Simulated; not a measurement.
# BAs+ (quartet): correlated methods under varied settings at distance B1–As2 = 1.730 Å

What do other methods and options give for BAs+ (quartet) at this geometry, and how long do they take?

Program: an electronic-structure code, Gaussian basis. Level of theory: the settings change from run to run. These are calculated values, not measurements.

19 further runs of the same task are left out: 14 that didn't finish, 5 set aside as unsound or not needed.

## Step 1: The system

The geometry derives from a PBE0/def2-TZVP stationary point (not a proven minimum). One bond is set to the value named and the two fragments are kept rigid. No spin-orbit coupling is included. The filled d shell of As may be among the frozen orbitals whatever the setting's name suggests; the logs give the count.

2 atoms, charge 1, spin multiplicity 4.

Atoms are counted from 1 here; the program's logs count them from 0.

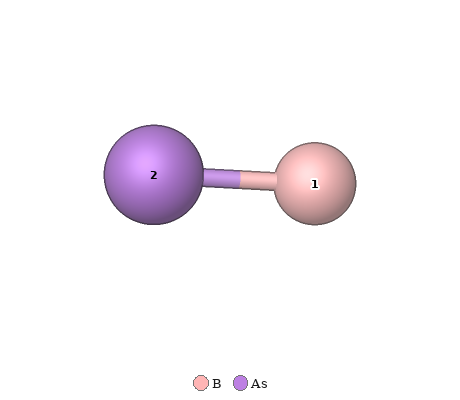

The geometry (boron pink, arsenic purple); atoms are numbered from 1 in the order of the file.

As a file:

```xyz
2
AsB
B     0.00000    0.00000    0.00000
As    0.00000    0.00000    1.73000
```

## Step 2: CCSDT/6-31G

Input file in.yaml:

```yaml
crystal:
  periodic: [false, false, false]
  atoms:
    - {symbol: B, position_ang: [0.000000, 0.000000, 0.000000]}
    - {symbol: As, position_ang: [0.000000, 0.000000, 1.730000]}
basis:
  gaussian: {orbitals: 6-31G}
total_charge: 1
magnetization: {spin_polarized: true, initial_magnetization: 3}
hamiltonian: {xc: {name: PBE0}, pseudopotentials: {relativity: none}}
correlation: {method: ccsdt, electrons: outside_noble_gas, diis_vectors: 12}
```

Started as:

```
dft run in.yaml --threads 1 --pin off --events-out ev --progress --plain --max-ram 2393MiB
```

Standard output (excerpt; [...] marks lines left out):

```text
Functional definition: PBE0
  name "PBE0"
  cite "Adamo & Barone, J. Chem. Phys. 110, 6158 (1999) doi:10.1063/1.478522"
  cite "Perdew, Burke & Ernzerhof, Phys. Rev. Lett. 77, 3865 (1996) doi:10.1103/PhysRevLett.77.3865"
  parent pbe
[...]
629 factors; integrals over basis functions are off by at most 1.2e-7 eV
[...]
mean field -61485.54589074 eV, -2259.5521350847 hartree, gradient 5.9e-7 eV, S^2 3.750990; 0 other end points of the search recorded, 0 dependent functions left out
15 core orbitals not correlated: weight in the atoms' cores, before any rotation towards them, 0.998 or more for the frozen orbitals, at most 0.001 for the correlated occupied ones
reference -61445.79664867 eV, -2258.0913773819 hartree; 5, 2 occupied and 18, 21 virtual orbitals, 629 factors
second order -1.72050003 eV of doubles, -0.11844749 eV of singles
cycle   1  -2.05399387 eV  change   -2.2e-1 eV  update   6.7e-2
[...]
cycle  14  -2.32528652 eV  change   -5.0e-7 eV  update   5.6e-7
Total energy: -61448.12193519 eV, -2258.1768300852 hartree
```

It took 2.1 s on 1 thread of Arm Neoverse V1, shared host.

From the report: ⟨S²⟩ of the determinant 3.751 (pure quartet: 3.75); correlation -2.3253 eV; T1 0.016; largest double amplitude 0.09. The orbitals are Kohn-Sham ones, so correlation energy and T1 don't compare with those on Hartree-Fock orbitals.

## Step 3: HF/def2-SVP

Input file in.yaml:

```yaml
crystal:
  periodic: [false, false, false]
  atoms:
    - {symbol: B, position_ang: [0.000000, 0.000000, 0.000000]}
    - {symbol: As, position_ang: [0.000000, 0.000000, 1.730000]}
basis:
  gaussian: {orbitals: def2-SVP}
total_charge: 1
magnetization: {spin_polarized: false, initial_magnetization: 3}
hamiltonian: {xc: hf}
accuracy: high
output: {forces: true, orbitals: {seedname: orbitals}}
```

Same command.

Standard output:

```text
Functional definition: HF
  name "HF"
  cite "Fock, Z. Phys. 61, 126 (1930) doi:10.1007/BF01340294"
  parent pbe
  exchange = exact_x
  correlation = 0
797 factors; integrals over basis functions are off by at most 4.7e-9 eV
mean field evaluation 1: about -61446.6726 eV, gradient 8.1e0 eV
mean field evaluation 2: about -61446.7210 eV, gradient 8.1e0 eV
mean field evaluation 4: about -61447.5870 eV, gradient 1.8e0 eV
mean field evaluation 8: about -61447.6664 eV, gradient 5.3e-1 eV
mean field evaluation 16: about -61447.6687 eV, gradient 3.7e-7 eV
mean field -61447.66870433 eV, -2258.1601741582 hartree, gradient 1.8e-8 eV, S^2 3.750000; 0 other end points of the search recorded, 0 dependent functions left out
the calculation of the forces begins
reference -61447.66870433 eV, -2258.1601741582 hartree; 20, 17 occupied and 26, 29 virtual orbitals, 797 factors
Total energy: -61447.66870433 eV, -2258.1601741582 hartree
Atom 0 at     0.000000     0.000000     0.000000 Å, force     0.000000     0.000000    -6.359829 eV/Å
Atom 1 at     0.000000     0.000000     1.730000 Å, force    -0.000000    -0.000000     6.359829 eV/Å
Dipole moment:    -0.000000    -0.000000    -0.500228 e Å
```

Run time: 0.87 s. Hardware: 1 thread of Arm Neoverse V1, shared host.

## Step 4: MP2 on ROHF/aug-cc-pVDZ

Input file in.yaml:

```yaml
crystal:
  periodic: [false, false, false]
  atoms:
    - {symbol: B, position_ang: [0.000000, 0.000000, 0.000000]}
    - {symbol: As, position_ang: [0.000000, 0.000000, 1.730000]}
basis:
  gaussian: {orbitals: aug-cc-pVDZ}
total_charge: 1
magnetization: {spin_polarized: false, initial_magnetization: 3}
correlation: {method: mp2, electrons: valence}
scf: {lower_state_search: full}
```

Same command.

Standard output (excerpt; [...] marks lines left out):

```text
Functional definition: HF
  name "HF"
  cite "Fock, Z. Phys. 61, 126 (1930) doi:10.1007/BF01340294"
  parent pbe
[...]
659 factors; integrals over basis functions are off by at most 1.2e-3 eV
[...]
mean field -61455.20216603 eV, -2258.4370237694 hartree, gradient 1.5e-6 eV, S^2 3.750000; 5 other end points of the search recorded, 0 dependent functions left out
[...]
10 core orbitals not correlated: weight in the atoms' cores, before any rotation towards them, 1.000 or more for the frozen orbitals, at most 0.000 for the correlated occupied ones
reference -61455.20216603 eV, -2258.4370237694 hartree; 10, 7 occupied and 39, 42 virtual orbitals, 659 factors
second order -3.24459370 eV of doubles, -0.04548868 eV of singles
Total energy: -61458.49224841 eV, -2258.5579320669 hartree
```

Run time: 2.4 s. Hardware: 1 thread of Arm Neoverse V1, shared host.

## Step 5: NEVPT2(3,5)/cc-pVDZ

Input file in.yaml:

```yaml
crystal:
  periodic: [false, false, false]
  atoms:
    - {symbol: B, position_ang: [0.000000, 0.000000, 0.000000]}
    - {symbol: As, position_ang: [0.000000, 0.000000, 1.730000]}
basis:
  gaussian: {orbitals: cc-pVDZ}
total_charge: 1
magnetization: {spin_polarized: false, initial_magnetization: 3}
correlation: {method: sc_nevpt2, electrons: outside_noble_gas, active_space: {window: {electrons: 3, orbitals: 5}}}
scf: {lower_state_search: off}
output: {forces: true}
```

The command is unchanged.

Standard output (excerpt; [...] marks lines left out):

```text
Functional definition: HF
  name "HF"
  cite "Fock, Z. Phys. 61, 126 (1930) doi:10.1007/BF01340294"
  parent pbe
[...]
462 factors; integrals over basis functions are off by at most 1.2e-3 eV
[...]
mean field -61455.13250935 eV, -2258.4344639337 hartree, gradient 2.9e-6 eV, S^2 3.750000; 0 other end points of the search recorded, 0 dependent functions left out
reference -61455.13250935 eV, -2258.4344639337 hartree; 20, 17 occupied and 21, 24 virtual orbitals, 462 factors
state -61455.34502463 eV, -2258.4422737260 hartree
state -61455.34502463 eV, -2258.4422737260 hartree; corrected -61457.91792180 eV, -2258.5368259530 hartree
[...]
Total energy: -61457.91792180 eV, -2258.5368259530 hartree
Atom 0 at     0.000000     0.000000     0.000000 Å, force    -0.000000    -0.000000    -7.352118 eV/Å
Atom 1 at     0.000000     0.000000     1.730000 Å, force     0.000000     0.000000     7.352118 eV/Å
Dipole moment:    -0.000000    -0.000000    -0.423591 e Å
Checks for a lower state left out: stability, starts, cluster_reference, orbital_swaps, neighbouring_geometries, increment
```

Wall time 1.1 s (1 thread of Arm Neoverse V1, shared host).

From the report: 4 determinants; active occupations 1.00, 0.98, 0.98, 0.02, 0.02.

## Step 6: BCCD(T) on UHF/cc-pVDZ

Input file in.yaml:

```yaml
crystal:
  periodic: [false, false, false]
  atoms:
    - {symbol: B, position_ang: [0.000000, 0.000000, 0.000000]}
    - {symbol: As, position_ang: [0.000000, 0.000000, 1.730000]}
basis:
  gaussian: {orbitals: cc-pVDZ}
total_charge: 1
magnetization: {spin_polarized: true, initial_magnetization: 3}
correlation: {method: bccd_t, electrons: valence}
output: {forces: true}
```

Same command.

Standard output (excerpt; [...] marks lines left out):

```text
Functional definition: HF
  name "HF"
  cite "Fock, Z. Phys. 61, 126 (1930) doi:10.1007/BF01340294"
  parent pbe
[...]
462 factors; integrals over basis functions are off by at most 1.2e-3 eV
[...]
mean field -61455.19860802 eV, -2258.4368930150 hartree, gradient 2.2e-6 eV, S^2 3.756341; 1 other end points of the search recorded, 0 dependent functions left out
determinant -61455.19860802 eV, -2258.4368930150 hartree, with singles and doubles -61458.94641924 eV, -2258.5746225370 hartree
determinant -61452.32074709 eV, -2258.3311335764 hartree, with singles and doubles -61456.27645967 eV, -2258.4765033327 hartree
10 core orbitals not correlated: weight in the atoms' cores, before any rotation towards them, 1.000 or more for the frozen orbitals, at most 0.000 for the correlated occupied ones
reference -61455.19860802 eV, -2258.4368930150 hartree; 10, 7 occupied and 21, 24 virtual orbitals, 462 factors
second order -3.06775145 eV of doubles, -0.00000000 eV of singles
cycle   1  -3.74071984 eV  change    7.1e-3 eV  update   1.1e-2
[...]
cycle  11  -3.73771670 eV  change   -7.8e-8 eV  update   4.2e-7
perturbative correction -0.16049521 eV, -0.0058980901 hartree
[...]
Total energy: -61459.09681993 eV, -2258.5801496602 hartree
Atom 0 at     0.000000     0.000000     0.000000 Å, force    -0.000000    -0.000000    -7.528218 eV/Å
Atom 1 at     0.000000     0.000000     1.730000 Å, force     0.000000     0.000000     7.528218 eV/Å
Dipole moment:     0.000000    -0.000000    -0.373124 e Å
```

Run time: 4.5 s. Hardware: 1 thread of Arm Neoverse V1, shared host.

From the report: ⟨S²⟩ of the determinant 3.756 (pure quartet: 3.75); correlation -3.8982 eV; largest double amplitude 0.07.

## Step 7: The runs in one table

Where basis and cores are those of an earlier FCI/cc-pVDZ run (-61458.6792 eV), and the state is the same kind, the miss against it is given.

```
                         level         correlated  functions  energy (eV)  from FCI (meV)    time
CCSDT/6-31G (on PBE0 orbitals)  outside noble gas         38  -61448.1219                   2.1 s
                   HF/def2-SVP                            46  -61447.6687                  0.87 s
       MP2 on ROHF/aug-cc-pVDZ            valence         59  -61458.4922                   2.4 s
           NEVPT2(3,5)/cc-pVDZ  outside noble gas         41  -61457.9179           761.3   1.1 s
        BCCD(T) on UHF/cc-pVDZ            valence         41  -61459.0968                   4.5 s
```

## Step 8: Results

```
quantity                          value
    runs                              5
quickest            HF/def2-SVP, 0.87 s
 slowest  BCCD(T) on UHF/cc-pVDZ, 4.5 s
```

**Reading.** Total energies in different bases, with other cores or another treatment of relativity can't be set against each other. BCCD(T) on UHF/cc-pVDZ took 5 times as long as HF/def2-SVP; the jobs differ in more than the method.
